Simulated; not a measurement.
**AlIr: biaxial against axial strain**

This session takes AlIr and sets out to strain the cell in the xy plane and along z independently.

Computed with an electronic-structure code (DFT PBEsol, scalar-relativistic, plane waves, PAW, unless a step's input says otherwise).

1 further run of the same task is left out (set aside as unsound or not needed).

### Step 1. The system as given

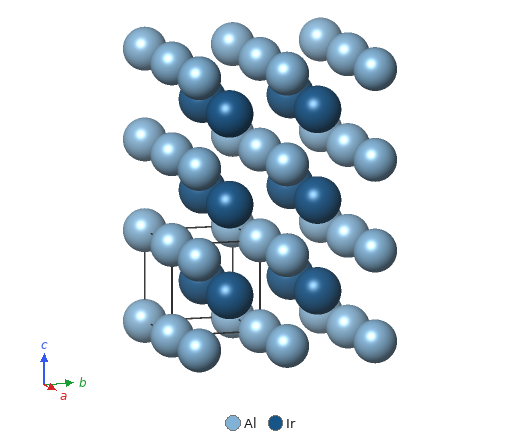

The starting structure, seen slightly off an axis (aluminium light blue, iridium blue). 2×2×3 cells are drawn. Atoms on the faces are drawn again on the opposite ones.

As a file:

```
CELL_PARAMETERS angstrom
2.99455 0.00000 0.00000
0.00000 2.99455 0.00000
0.00000 0.00000 2.99455
ATOMIC_POSITIONS crystal
Al 0.00000 0.00000 0.00000
Ir 0.50000 0.50000 0.50000
```

It goes back to an entry of the Materials Project, which need not be the stable form.

The cell is taken as given, not relaxed at this level.

### Step 2. Zero of energy

The reference gives a free energy of -12325.4374 eV, pressure -1.32 GPa, largest force 0.000 eV/Å and gap on the mesh none (metal). It was computed beforehand with the settings of the runs below.

### Step 3. Setting up biaxial against axial strain

The cell is strained by p along both x and y and by q along z, with fractional coordinates fixed.

### Step 4. At p = -0.030, q = -0.030

Input file input.yaml:

```yaml
crystal:
  lattice:
    - [2.9047182045, 0.0, 0.0]
    - [0.0, 2.9047182045, 0.0]
    - [0.0, 0.0, 2.9047182045]
  atoms:
    - { symbol: Al, position: [0.0, 0.0, 0.0] }
    - { symbol: Ir, position: [0.5, 0.5, 0.5] }
basis:
  ecutwfc: 420
kpoints:
  mp_grid: { grid: [16, 16, 16] }
hamiltonian:
  xc: pbesol
scf:
  occupations: { method: gaussian, width: 0.15 }
output:
  forces: true
  stress: true
  eigenvalues: true
```

The log of the run:

```text
Warning: RAYON_NUM_THREADS=1 ignored (pool sized by the plan → 1); use --threads N
Engine: dft, aarch64-unknown-linux-gnu
Pseudopotentials: kind: paw
Pseudopotential: Al, paw, valence charge 3, recommended cutoff 420 eV (normal), Al.paw
Pseudopotential: Ir, paw, valence charge 17, recommended cutoff 420 eV (normal), Ir.paw
Functional definition: PBEsol
  exchange = pbesol_x
  correlation = pbesol_c
Crystal: 2 atoms, lattice volume = 24.508 Å³
Basis set: ecut = 420 eV, 461 PW (Γ), exchange–correlation on 40×40×40 points (8 copies of the dense FFT grid, shifted against one another)
Bands: 14, of which v1, the nominal top of the filled ones, is band 10 counted from 1 (9 counted from 0)
Symmetry: 48 space group operations
Space group: Pm-3m (ITA 221), of the structure as read, at distance tolerance 2.9e-5 Å
k-points: 165 of 4096
Non-local potential: Al, projectors of the file, l = 0: 2, l = 1: 2, l = 2: 1
Non-local potential: Ir, projectors of the file, l = 0: 3, l = 1: 2, l = 2: 2, l = 3: 1
PAW form: soft (Blöchl's): semilocal exchange-correlation on the pseudo side does not see the compensation charge
PAW frozen core: Al, regenerated for the run's functional, and the local potential with it (the file was generated under x = pbe(κ = 0.804, μ = 0.2195149727645171), c = pbe(β = 0.06672455060314922))
PAW frozen core: Ir, regenerated for the run's functional, and the local potential with it (the file was generated under x = pbe(κ = 0.804, μ = 0.2195149727645171), c = pbe(β = 0.06672455060314922))
PAW one-centre angular grid: Al, 110 points (default); XC on 64 Gauss nodes
PAW one-centre angular grid: Ir, 590 points (default); XC on 64 Gauss nodes
Initial density: superposition of atomic densities (neutral atoms: chi_scale 0, normalization atom), corrected by the library's trained network
Initial wavefunctions: pseudopotential atomic-orbital guess
Functional: x = pbesol(κ = 0.804, μ = 0.12345679012345678), c = pbesol(β = 0.046)
SCF iter   1: F=—  HF=-12325.275009 eV  |F-HF|=—  |Δ(HF+E_count)|=         —  Δρ=3.72e-3  dr2=1.79e-3  ethr=1.77e-3  ⟨swp⟩=4.4  Hψ=10881  notcnv=0
preconditioner: auto → none  [metal: Δε(μ)=0.034 eV  Ē_g=10.518 eV  σ=0.150 eV  W_gap=0.13  n_scr=6 (ndim 8)  ℏωp=26.0 eV  f_vac=0.000  D(μ)=0.32/eV (n_scr^D=0)  sad-step TF]
SCF iter   2: F=—  HF=-12325.274782 eV  |F-HF|=—  |Δ(HF+E_count)|=   2.27e-4  Δρ=2.14e-3  dr2=5.84e-4  ethr=8.97e-6  ⟨swp⟩=2.3  Hψ=4395  notcnv=0
SCF iter   3: F=—  HF=-12325.274561 eV  |F-HF|=—  |Δ(HF+E_count)|=   2.21e-4  Δρ=1.60e-4  dr2=4.21e-6  ethr=2.92e-6  ⟨swp⟩=2.7  Hψ=3401  notcnv=0
SCF iter   4: F=—  HF=-12325.274476 eV  |F-HF|=—  |Δ(HF+E_count)|=   8.51e-5  Δρ=4.34e-5  dr2=2.38e-7  ethr=2.10e-8  ⟨swp⟩=2.6  Hψ=3799  notcnv=0
iter 5 did not close the SCF: its close was put off for the readings that it lacked (scf_convergence_deferred on its scf_iter line)
SCF iter   5: F=-12325.274476 eV  HF=-12325.274476 eV  |F-HF|=3.34e-9  |Δ(HF+E_count)|=   5.78e-8  Δρ=6.29e-6  dr2=5.00e-9  ethr=1.19e-9  ⟨swp⟩=2.5  Hψ=3368  notcnv=0
SCF iter   6: F=-12325.274476 eV  HF=-12325.274476 eV  |F-HF|=4.73e-11  |Δ(HF+E_count)|=   1.51e-9  Δρ=1.34e-6  dr2=1.34e-10  ethr=2.50e-11  ⟨swp⟩=1.7  Hψ=7424  notcnv=0
SCF 1 converged in 6 iterations: F = -12325.274476 eV  dr2 = 1.34e-10
SCF converged after 6 iterations
Free energy (F): -12325.274476 eV
Harris-Foulkes:  -12325.274476 eV  (|F-HF|=4.73e-11)
Internal energy: -12325.270912 eV  (E = F + TS)
E sigma→0 (E₀):  -12325.272694 eV
Entropy (-TS):   -0.003564 eV (-1.782 meV/atom)
Fermi energy:    21.120185 eV
--- Per-component energies (eV) ---
  E_band       = -127.604160
  E_kinetic    = 658.174408
  E_local      = -1535.222473  (includes V_loc(G=0)·N_el)
  E_nonlocal   = 86.505404
  E_hartree    = 618.781649
  E_xc         = -310.630444
  E_vxc        = -335.002037  (∫ρ·V_xc dr)
  E_paw        = -9544.668045  (= ΣΔE_a)
  E_vpaw       = -239.622693  (= ΣTr[D̂ρ^β])
  E_aug_tail   = 0.000062  (compensation charges beyond the density's cutoff)
  E_ewald      = -2298.495896
  E_core_change = 0.284424  (= ΣΔE_core)
  E_smearing   = -0.003564  (= −TS)
  E_closure    = 0.000000  (closes the sum)
  Σ components = -12325.274476   (vs F -12325.274476, Δ=0.00e0)
--- Forces (eV/Å), atoms counted from 1 ---
  atom   1  Al    -0.00000000     0.00000000    -0.00000000
  atom   2  Ir     0.00000000    -0.00000000     0.00000000
  max |Σ_I F_I| component: 4.57e-29 eV/Å
--- Stress (GPa, compression-positive) ---
       25.790858       0.000000       0.000000
       -0.000000      25.790858       0.000000
        0.000000       0.000000      25.790858
  P = ⅓ Tr σ = 25.7909 GPa (257.909 kbar)
--- Band table (eV; the first three rows and the last of 165) ---
  k-point 0: bands = ["-71.9250", "-28.7720", "-28.7720", "-28.7720", "7.8729", "14.3784", "14.3784", "19.0633", "19.0633", "19.0633", "25.4776", "25.4776", "25.4776", "31.2331"]
  k-point 1: bands = ["-71.9246", "-28.7807", "-28.7713", "-28.7713", "7.9591", "14.4080", "14.4197", "18.9416", "18.9416", "19.0755", "25.0748", "25.6565", "25.6565", "30.9650"]
  k-point 2: bands = ["-71.9237", "-28.8056", "-28.7693", "-28.7693", "8.2138", "14.4937", "14.5274", "18.6236", "18.6236", "19.1105", "24.1541", "26.1448", "26.1448", "30.2824"]
  k-point 164: bands = ["-71.8987", "-28.9493", "-28.9493", "-28.9493", "13.4729", "13.4729", "13.4729", "20.9726", "20.9726", "22.3945", "22.9918", "22.9918", "22.9918", "28.5088"]
```

Run time: 2.8 s. Hardware: 1 thread of an Arm CPU, shared host; peak memory 0.32 GiB.

### Step 5. p = -0.030, q = 0.000

input.yaml: that of step 4 with these lines changed.

```diff
@@ -4,3 +4,3 @@
     - [0.0, 2.9047182045, 0.0]
-    - [0.0, 0.0, 2.9047182045]
+    - [0.0, 0.0, 2.99455485]
   atoms:
```

The log of the run:

```text
[... 32 lines left out ...]
SCF 1 converged in 6 iterations: F = -12325.363488 eV  dr2 = 2.20e-10
SCF converged after 6 iterations
Free energy (F): -12325.363488 eV
Harris-Foulkes:  -12325.363488 eV  (|F-HF|=1.11e-10)
Internal energy: -12325.356659 eV  (E = F + TS)
E sigma→0 (E₀):  -12325.360074 eV
Entropy (-TS):   -0.006829 eV (-3.415 meV/atom)
Fermi energy:    20.217851 eV
--- Per-component energies (eV) ---
  E_band       = -139.776590
  E_kinetic    = 656.132678
  E_local      = -1569.034600  (includes V_loc(G=0)·N_el)
  E_nonlocal   = 86.260547
  E_hartree    = 630.110081
  E_xc         = -309.844819
  E_vxc        = -333.989426  (∫ρ·V_xc dr)
  E_paw        = -9544.430290  (= ΣΔE_a)
  E_vpaw       = -239.366339  (= ΣTr[D̂ρ^β])
  E_aug_tail   = 0.000060  (compensation charges beyond the density's cutoff)
  E_ewald      = -2274.834739
  E_core_change = 0.284424  (= ΣΔE_core)
  E_smearing   = -0.006829  (= −TS)
  E_closure    = -0.000000  (closes the sum)
  Σ components = -12325.363488   (vs F -12325.363488, Δ=0.00e0)
--- Forces (eV/Å), atoms counted from 1 ---
  atom   1  Al     0.00000000     0.00000000     0.00000000
  atom   2  Ir     0.00000000    -0.00000000     0.00000000
  max |Σ_I F_I| component: 8.20e-29 eV/Å
--- Stress (GPa, compression-positive) ---
       17.159269       0.000000       0.000000
        0.000000      17.159269       0.000000
        0.000000       0.000000      13.154313
  P = ⅓ Tr σ = 15.8243 GPa (158.243 kbar)
--- Band table (eV; the first three rows and the last of 405) ---
  k-point 0: bands = ["-72.5876", "-29.4525", "-29.4185", "-29.4185", "7.4173", "13.8897", "13.9049", "18.3005", "18.3005", "18.5438", "24.0056", "24.9787", "24.9787", "30.2308"]
  k-point 1: bands = ["-72.5873", "-29.4587", "-29.4181", "-29.4181", "7.4980", "13.9152", "13.9329", "18.2006", "18.2006", "18.5536", "23.6522", "25.1403", "25.1403", "29.9835"]
  k-point 2: bands = ["-72.5867", "-29.4766", "-29.4167", "-29.4167", "7.7367", "13.9893", "14.0016", "17.9362", "17.9362", "18.5818", "22.8249", "25.5888", "25.5888", "29.3538"]
  k-point 404: bands = ["-72.5646", "-29.6003", "-29.6003", "-29.5676", "12.9481", "13.0195", "13.0195", "20.0464", "20.3336", "21.5279", "22.1391", "22.3040", "22.3040", "27.4531"]
```

Run time: 7 s. Hardware: 1 thread of an Arm CPU, shared host; peak memory 0.39 GiB.

### Step 6. p = -0.030, q = 0.030

input.yaml: that of step 5 with these lines changed.

```diff
@@ -4,3 +4,3 @@
     - [0.0, 2.9047182045, 0.0]
-    - [0.0, 0.0, 2.99455485]
+    - [0.0, 0.0, 3.0843914955]
   atoms:
```

The log of the run:

```text
Warning: RAYON_NUM_THREADS=1 ignored (pool sized by the plan → 1); use --threads N
[... 7 set-up lines as earlier in the session ...]
Crystal: 2 atoms, lattice volume = 26.024 Å³
Basis set: ecut = 420 eV, 503 PW (Γ), exchange–correlation on 40×40×48 points (8 copies of the dense FFT grid, shifted against one another)
Bands: 14, of which v1, the nominal top of the filled ones, is band 10 counted from 1 (9 counted from 0)
Symmetry: 16 space group operations
Space group: P4/mmm (ITA 123), of the structure as read, at distance tolerance 3.0e-5 Å
k-points: 405 of 4096
[... 10 set-up lines as earlier in the session ...]
SCF iter   1: F=—  HF=-12325.402711 eV  |F-HF|=—  |Δ(HF+E_count)|=         —  Δρ=4.01e-3  dr2=1.94e-3  ethr=1.77e-3  ⟨swp⟩=4.2  Hψ=26263  notcnv=0
preconditioner: auto → none  [metal: Δε(μ)=0.003 eV  Ē_g=9.942 eV  σ=0.150 eV  W_gap=0.01  n_scr=6 (ndim 8)  ℏωp=25.2 eV  f_vac=0.000  D(μ)=0.66/eV (n_scr^D=2)  sad-step TF]
SCF iter   2: F=—  HF=-12325.402595 eV  |F-HF|=—  |Δ(HF+E_count)|=   1.16e-4  Δρ=2.12e-3  dr2=5.86e-4  ethr=9.68e-6  ⟨swp⟩=2.4  Hψ=10962  notcnv=0
SCF iter   3: F=—  HF=-12325.402400 eV  |F-HF|=—  |Δ(HF+E_count)|=   1.95e-4  Δρ=1.24e-4  dr2=2.89e-6  ethr=2.93e-6  ⟨swp⟩=2.6  Hψ=8695  notcnv=0
SCF iter   4: F=—  HF=-12325.402350 eV  |F-HF|=—  |Δ(HF+E_count)|=   5.00e-5  Δρ=2.81e-5  dr2=1.93e-7  ethr=1.44e-8  ⟨swp⟩=2.2  Hψ=9061  notcnv=0
iter 5 did not close the SCF: its close was put off for the readings that it lacked (scf_convergence_deferred on its scf_iter line)
SCF iter   5: F=-12325.402350 eV  HF=-12325.402350 eV  |F-HF|=1.48e-9  |Δ(HF+E_count)|=   5.48e-8  Δρ=4.04e-6  dr2=2.92e-9  ethr=9.63e-10  ⟨swp⟩=2.4  Hψ=8799  notcnv=0
SCF iter   6: F=-12325.402350 eV  HF=-12325.402350 eV  |F-HF|=4.37e-11  |Δ(HF+E_count)|=  5.68e-10  Δρ=8.11e-7  dr2=1.05e-10  ethr=1.46e-11  ⟨swp⟩=1.6  Hψ=17949  notcnv=0
SCF 1 converged in 6 iterations: F = -12325.402350 eV  dr2 = 1.05e-10
SCF converged after 6 iterations
Free energy (F): -12325.402350 eV
Harris-Foulkes:  -12325.402350 eV  (|F-HF|=4.37e-11)
Internal energy: -12325.394826 eV  (E = F + TS)
E sigma→0 (E₀):  -12325.398588 eV
Entropy (-TS):   -0.007524 eV (-3.762 meV/atom)
Fermi energy:    19.265480 eV
--- Per-component energies (eV) ---
  E_band       = -150.996898
  E_kinetic    = 654.341944
  E_local      = -1603.786503  (includes V_loc(G=0)·N_el)
  E_nonlocal   = 86.124032
  E_hartree    = 642.275761
  E_xc         = -309.116354
  E_vxc        = -333.049880  (∫ρ·V_xc dr)
  E_paw        = -9544.246684  (= ΣΔE_a)
  E_vpaw       = -239.178422  (= ΣTr[D̂ρ^β])
  E_aug_tail   = 0.000062  (compensation charges beyond the density's cutoff)
  E_ewald      = -2251.271506
  E_core_change = 0.284424  (= ΣΔE_core)
  E_smearing   = -0.007524  (= −TS)
  E_closure    = 0.000000  (closes the sum)
  Σ components = -12325.402350   (vs F -12325.402350, Δ=0.00e0)
--- Forces (eV/Å), atoms counted from 1 ---
  atom   1  Al    -0.00000000    -0.00000000     0.00000000
  atom   2  Ir     0.00000000     0.00000000     0.00000000
  max |Σ_I F_I| component: 1.00e-28 eV/Å
--- Stress (GPa, compression-positive) ---
        9.730602       0.000000       0.000000
        0.000000       9.730602       0.000000
        0.000000       0.000000       3.423165
  P = ⅓ Tr σ = 7.6281 GPa (76.281 kbar)
--- Band table (eV; the first three rows and the last of 405) ---
  k-point 0: bands = ["-73.1903", "-30.0719", "-30.0066", "-30.0066", "6.9895", "13.4354", "13.4498", "17.6145", "17.6145", "18.0612", "22.6474", "24.5076", "24.5076", "29.2972"]
  k-point 1: bands = ["-73.1901", "-30.0764", "-30.0062", "-30.0062", "7.0651", "13.4576", "13.4664", "17.5319", "17.5319", "18.0691", "22.3326", "24.6548", "24.6548", "29.0702"]
  k-point 2: bands = ["-73.1897", "-30.0893", "-30.0053", "-30.0053", "7.2894", "13.5017", "13.5217", "17.3107", "17.3107", "18.0918", "21.5830", "25.0681", "25.0681", "28.4913"]
  k-point 404: bands = ["-73.1694", "-30.1911", "-30.1911", "-30.1428", "12.4679", "12.5967", "12.5967", "19.1839", "19.7529", "20.7125", "21.3630", "21.6591", "21.6591", "26.5268"]
```

It took 7 s on 1 thread of an Arm CPU, shared host; peak memory 0.4 GiB.

### Step 7. At p = 0.000, q = -0.030

input.yaml: that of step 6 with these lines changed.

```diff
@@ -2,5 +2,5 @@
   lattice:
-    - [2.9047182045, 0.0, 0.0]
-    - [0.0, 2.9047182045, 0.0]
-    - [0.0, 0.0, 3.0843914955]
+    - [2.99455485, 0.0, 0.0]
+    - [0.0, 2.99455485, 0.0]
+    - [0.0, 0.0, 2.9047182045]
   atoms:
```

The log of the run:

```text
Warning: RAYON_NUM_THREADS=1 ignored (pool sized by the plan → 1); use --threads N
[... 7 set-up lines as earlier in the session ...]
Crystal: 2 atoms, lattice volume = 26.048 Å³
Basis set: ecut = 420 eV, 497 PW (Γ), exchange–correlation on 48×48×40 points (8 copies of the dense FFT grid, shifted against one another)
Bands: 14, of which v1, the nominal top of the filled ones, is band 10 counted from 1 (9 counted from 0)
[... 2 set-up lines as earlier in the session ...]
k-points: 405 of 4096
[... 10 set-up lines as earlier in the session ...]
SCF iter   1: F=—  HF=-12325.412900 eV  |F-HF|=—  |Δ(HF+E_count)|=         —  Δρ=4.15e-3  dr2=2.35e-3  ethr=1.77e-3  ⟨swp⟩=4.2  Hψ=26234  notcnv=0
preconditioner: auto → none  [metal: Δε(μ)=0.010 eV  Ē_g=9.932 eV  σ=0.150 eV  W_gap=0.04  n_scr=6 (ndim 8)  ℏωp=25.2 eV  f_vac=0.000  D(μ)=0.59/eV (n_scr^D=0)  sad-step TF]
SCF iter   2: F=—  HF=-12325.412743 eV  |F-HF|=—  |Δ(HF+E_count)|=   1.56e-4  Δρ=2.28e-3  dr2=7.44e-4  ethr=1.18e-5  ⟨swp⟩=2.4  Hψ=10904  notcnv=0
SCF iter   3: F=—  HF=-12325.412507 eV  |F-HF|=—  |Δ(HF+E_count)|=   2.37e-4  Δρ=1.39e-4  dr2=2.57e-6  ethr=3.72e-6  ⟨swp⟩=2.5  Hψ=8368  notcnv=0
SCF iter   4: F=—  HF=-12325.412469 eV  |F-HF|=—  |Δ(HF+E_count)|=   3.75e-5  Δρ=2.95e-5  dr2=1.78e-7  ethr=1.29e-8  ⟨swp⟩=2.3  Hψ=9295  notcnv=0
iter 5 did not close the SCF: its close was put off for the readings that it lacked (scf_convergence_deferred on its scf_iter line)
SCF iter   5: F=-12325.412469 eV  HF=-12325.412469 eV  |F-HF|=1.77e-9  |Δ(HF+E_count)|=   4.66e-8  Δρ=4.25e-6  dr2=3.05e-9  ethr=8.90e-10  ⟨swp⟩=2.6  Hψ=9111  notcnv=0
SCF iter   6: F=-12325.412469 eV  HF=-12325.412469 eV  |F-HF|=9.82e-11  |Δ(HF+E_count)|=  8.11e-10  Δρ=1.04e-6  dr2=1.78e-10  ethr=1.53e-11  ⟨swp⟩=2.1  Hψ=18040  notcnv=0
SCF 1 converged in 6 iterations: F = -12325.412469 eV  dr2 = 1.78e-10
SCF converged after 6 iterations
Free energy (F): -12325.412469 eV
Harris-Foulkes:  -12325.412469 eV  (|F-HF|=9.82e-11)
Internal energy: -12325.405553 eV  (E = F + TS)
E sigma→0 (E₀):  -12325.409011 eV
Entropy (-TS):   -0.006916 eV (-3.458 meV/atom)
Fermi energy:    19.523141 eV
--- Per-component energies (eV) ---
  E_band       = -151.688186
  E_kinetic    = 654.209329
  E_local      = -1601.736677  (includes V_loc(G=0)·N_el)
  E_nonlocal   = 85.980364
  E_hartree    = 640.982092
  E_xc         = -309.075148
  E_vxc        = -332.995203  (∫ρ·V_xc dr)
  E_paw        = -9544.198135  (= ΣΔE_a)
  E_vpaw       = -239.110671  (= ΣTr[D̂ρ^β])
  E_aug_tail   = 0.000059  (compensation charges beyond the density's cutoff)
  E_ewald      = -2251.851860
  E_core_change = 0.284424  (= ΣΔE_core)
  E_smearing   = -0.006916  (= −TS)
  E_closure    = 0.000000  (closes the sum)
  Σ components = -12325.412469   (vs F -12325.412469, Δ=0.00e0)
--- Forces (eV/Å), atoms counted from 1 ---
  atom   1  Al     0.00000000     0.00000000     0.00000000
  atom   2  Ir     0.00000000    -0.00000000    -0.00000000
  max |Σ_I F_I| component: 6.98e-29 eV/Å
--- Stress (GPa, compression-positive) ---
        4.231138      -0.000000      -0.000000
       -0.000000       4.231138      -0.000000
       -0.000000      -0.000000      11.943956
  P = ⅓ Tr σ = 6.8021 GPa (68.021 kbar)
--- Band table (eV; the first three rows and the last of 405) ---
  k-point 0: bands = ["-73.2375", "-30.0952", "-30.0952", "-30.0374", "6.9779", "13.4263", "13.4337", "17.5344", "17.7962", "17.7962", "23.5230", "23.5230", "24.4981", "29.3136"]
  k-point 1: bands = ["-73.2372", "-30.0945", "-30.0945", "-30.0458", "7.0626", "13.4638", "13.4727", "17.5472", "17.6675", "17.6675", "23.7041", "23.7041", "24.0393", "29.3894"]
  k-point 2: bands = ["-73.2363", "-30.0925", "-30.0925", "-30.0700", "7.3130", "13.5509", "13.5947", "17.3349", "17.3349", "17.5839", "23.0293", "24.1938", "24.1938", "28.7839"]
  k-point 404: bands = ["-73.2179", "-30.2234", "-30.2154", "-30.2154", "12.5101", "12.5101", "12.5638", "19.2916", "19.5632", "20.6790", "21.4657", "21.4657", "21.6450", "26.3979"]
```

It took 7.6 s on 1 thread of an Arm CPU, shared host; peak memory 0.4 GiB.

(Continued in part 2 of 2.)
